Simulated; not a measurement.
# Geometry relaxation, with input and output: HF

HF, computed with RKS PBE0-D4/def2-TZVP.

Figures and captions count atoms from 1; the log counts them from 0 in places.

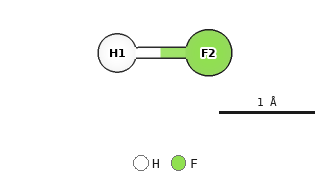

**Figure 1.** The input geometry (ball-and-stick view, seen on its broad side; atoms are numbered from 1 in the order of the input).

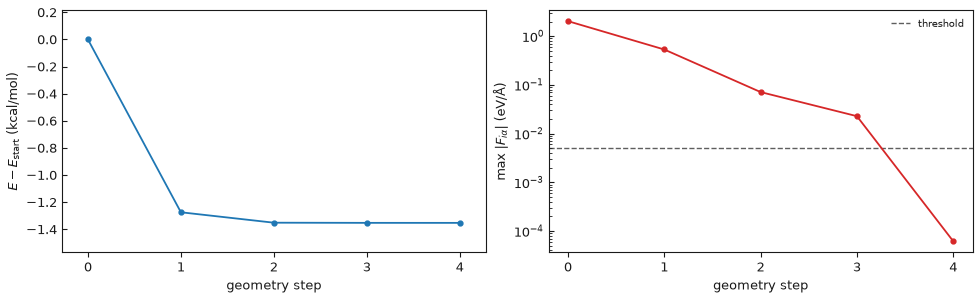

**Figure 2.** Progress of the relaxation, step by step (the first geometry is step 0 here and step 1 in the log).

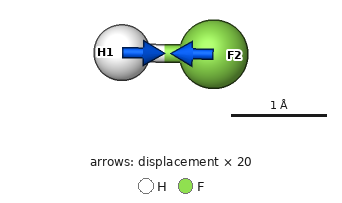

**Figure 3.** The starting structure with the displacements as blue arrows, magnified 20 times (ball-and-stick view, seen at a tilt). The two geometries are laid on each other by the best rigid fit. The largest moves after the best rigid fit, 0.023 Å, are those of H1 and F2. Largest moves by element: H 0.023 Å, F 0.023 Å. Distances before and after: H1–F2 0.966 → 0.920 Å. Over 4 geometry steps the energy falls by 1.35 kcal/mol. The largest force component goes from 2 to under 0.0001 eV/Å. (Atoms are counted from 1 in the order of the input.)

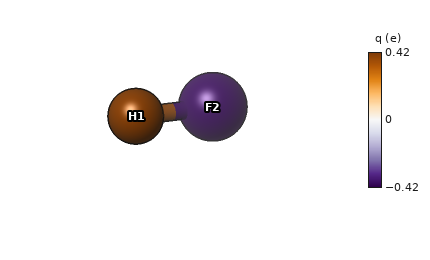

**Figure 4.** Mulliken charges, as the colour of each atom (ball-and-stick view, seen at a tilt; atoms are numbered from 1 in the order of the input; Mulliken charges depend strongly on the basis). By element: H +0.40 and F −0.40 e.

The input and output of the run follow.

### The input
```yaml
crystal:
  periodic: [false, false, false]
  atoms:
    - {symbol: H, position_ang: [-1.831225, -0.645423, 0.886758]}
    - {symbol: F, position_ang: [-2.161310, -1.469620, 0.504847]}
basis:
  gaussian: {orbitals: def2-TZVP}
hamiltonian: {xc: pbe0, dispersion: d4}
relax: {f_tol: 0.005, max_steps: 200}
```

Run as:
```bash
dft run in.yaml --threads 8 --pin off --events-out ev --progress --plain --max-ram 19148MiB
```

### The program's output
```
Functional definition: PBE0
  name "PBE0"
  cite "Adamo & Barone, J. Chem. Phys. 110, 6158 (1999) doi:10.1063/1.478522"
  cite "Perdew, Burke & Ernzerhof, Phys. Rev. Lett. 77, 3865 (1996) doi:10.1103/PhysRevLett.77.3865"
  parent pbe
  parameter a = 0.25
  parameter kappa = 0.804
  parameter beta = 0.06672455060314922
  exchange = (1 - a)*pbe_x(kappa = kappa, mu = beta*pi^2/3) + a*exact_x
  correlation = pbe_c(beta = beta)
200 factors; their error is unknown
mean field evaluation 1: about -2730.3492 eV, gradient 3.1e1 eV
mean field evaluation 2: about -2728.8908 eV, gradient 4.7e1 eV
mean field evaluation 4: about -2731.7305 eV, gradient 1.5e-1 eV
mean field evaluation 8: about -2731.7430 eV, gradient 1.4e-3 eV
mean field -2731.74303736 eV, -100.3897049811 hartree, gradient 7.0e-6 eV, S^2 0.000000; 0 other end points of the search recorded, 0 dependent functions left out
the calculation of the forces begins
reference -2731.74304642 eV, -100.3897053138 hartree; 5, 5 occupied and 32, 32 virtual orbitals, 200 factors
relax step   1: F+E_penalty+E_count = -2731.74456585 eV  Δ(F+E_penalty+E_count) = +0.000e0 eV  max|allowed force component| = 2.038e0 eV/Å  Δτ_max = 0.0000 Å  (21 SCF iters, accepted)
these checks for a lower state are left out or cut short: starts, cluster_reference, orbital_swaps, neighbouring_geometries, increment
200 factors; their error is unknown
mean field evaluation 16: about -2731.7983 eV, gradient 1.9e-1 eV
mean field -2731.79830278 eV, -100.3917359476 hartree, gradient 2.5e-5 eV, S^2 0.000000; 0 other end points of the search recorded, 0 dependent functions left out
the calculation of the forces begins
reference -2731.79831137 eV, -100.3917362635 hartree; 5, 5 occupied and 32, 32 virtual orbitals, 200 factors
relax step   2: F+E_penalty+E_count = -2731.79981958 eV  Δ(F+E_penalty+E_count) = -5.525e-2 eV  max|allowed force component| = 5.335e-1 eV/Å  Δτ_max = 0.0179 Å  (24 SCF iters, accepted)
these checks for a lower state are left out or cut short: starts, cluster_reference, orbital_swaps, neighbouring_geometries, increment
200 factors; their error is unknown
mean field -2731.80164311 eV, -100.3918587027 hartree, gradient 2.5e-5 eV, S^2 0.000000; 0 other end points of the search recorded, 0 dependent functions left out
the calculation of the forces begins
reference -2731.80165153 eV, -100.3918590120 hartree; 5, 5 occupied and 32, 32 virtual orbitals, 200 factors
relax step   3: F+E_penalty+E_count = -2731.80315596 eV  Δ(F+E_penalty+E_count) = -3.336e-3 eV  max|allowed force component| = 7.137e-2 eV/Å  Δτ_max = 0.0060 Å  (25 SCF iters, accepted)
these checks for a lower state are left out or cut short: starts, cluster_reference, orbital_swaps, neighbouring_geometries, increment
200 factors; their error is unknown
mean field evaluation 32: about -2731.8017 eV, gradient 1.9e-1 eV
mean field -2731.80169390 eV, -100.3918605692 hartree, gradient 2.5e-5 eV, S^2 0.000000; 0 other end points of the search recorded, 0 dependent functions left out
the calculation of the forces begins
reference -2731.80170235 eV, -100.3918608795 hartree; 5, 5 occupied and 32, 32 virtual orbitals, 200 factors
relax step   4: F+E_penalty+E_count = -2731.80320734 eV  Δ(F+E_penalty+E_count) = -5.139e-5 eV  max|allowed force component| = 2.284e-2 eV/Å  Δτ_max = 0.0009 Å  (25 SCF iters, accepted)
these checks for a lower state are left out or cut short: starts, cluster_reference, orbital_swaps, neighbouring_geometries, increment
200 factors; their error is unknown
mean field -2731.80169997 eV, -100.3918607921 hartree, gradient 2.5e-5 eV, S^2 0.000000; 0 other end points of the search recorded, 0 dependent functions left out
the calculation of the forces begins
reference -2731.80170840 eV, -100.3918611022 hartree; 5, 5 occupied and 32, 32 virtual orbitals, 200 factors
relax step   5: F+E_penalty+E_count = -2731.80321326 eV  Δ(F+E_penalty+E_count) = -5.920e-6 eV  max|allowed force component| = 6.221e-5 eV/Å  Δτ_max = 0.0002 Å  (25 SCF iters, accepted)
200 factors; their error is unknown
mean field evaluation 64: about -2731.8017 eV, gradient 6.9e-6 eV
mean field -2731.80169997 eV, -100.3918607921 hartree, gradient 2.5e-5 eV, S^2 0.000000; 1 other end points of the search recorded, 0 dependent functions left out
the calculation of the forces begins
reference -2731.80170840 eV, -100.3918611022 hartree; 5, 5 occupied and 32, 32 virtual orbitals, 200 factors
Total energy: -2731.80322170 eV, -100.3919167147 hartree
Atom 0 at    -1.839155    -0.665225     0.877582 Å, force    -0.000025    -0.000062    -0.000029 eV/Å
Atom 1 at    -2.153380    -1.449818     0.514023 Å, force     0.000025     0.000062     0.000029 eV/Å
Dipole moment:     0.136893     0.341811     0.158386 e Å
```

### Trajectory as extended XYZ (Å, eV, eV/Å), 5 frames, from step=1 to step=5
```
2
Properties=species:S:1:pos:R:3:forces:R:3 step=1 energy=-2731.74457
H    -1.8312   -0.6454    0.8868   -0.8161  -2.0377  -0.9442
F    -2.1613   -1.4696    0.5048    0.8161   2.0377   0.9442
2
Properties=species:S:1:pos:R:3:forces:R:3 step=2 energy=-2731.79982
H    -1.8373   -0.6607    0.8797   -0.2136  -0.5335  -0.2472
F    -2.1552   -1.4544    0.5119    0.2136   0.5335   0.2472
2
Properties=species:S:1:pos:R:3:forces:R:3 step=3 energy=-2731.80316
H    -1.8394   -0.6658    0.8773    0.0286   0.0714   0.0331
F    -2.1531   -1.4492    0.5143   -0.0286  -0.0714  -0.0331
2
Properties=species:S:1:pos:R:3:forces:R:3 step=4 energy=-2731.80321
H    -1.8391   -0.6650    0.8777   -0.0091  -0.0228  -0.0106
F    -2.1535   -1.4500    0.5139    0.0091   0.0228   0.0106
2
Properties=species:S:1:pos:R:3:forces:R:3 step=5 energy=-2731.80321
H    -1.8392   -0.6652    0.8776    0.0000  -0.0001   0.0000
F    -2.1534   -1.4498    0.5140    0.0000   0.0001   0.0000
```

### Results in brief

```tsv
quantity	value
outcome	converged
total energy	−2731.8032 eV
mean-field energy	−2731.8017 eV
dispersion energy	−0.0015 eV
SCF solution under orbital rotations	stable
largest force (length of the vector) at the end	under 0.001 eV/Å
dipole moment	1.93 D
hardware	8 threads of AMD EPYC, 31 GiB of memory available, shared host
peak memory	0.49 GiB
```

Run time: the PBE0-D4/def2-TZVP relaxation behind this (2 atoms in its input) needed 0.25 s of wall time on 8 threads of AMD EPYC 9R45. The machine was shared, and the program was a development build.
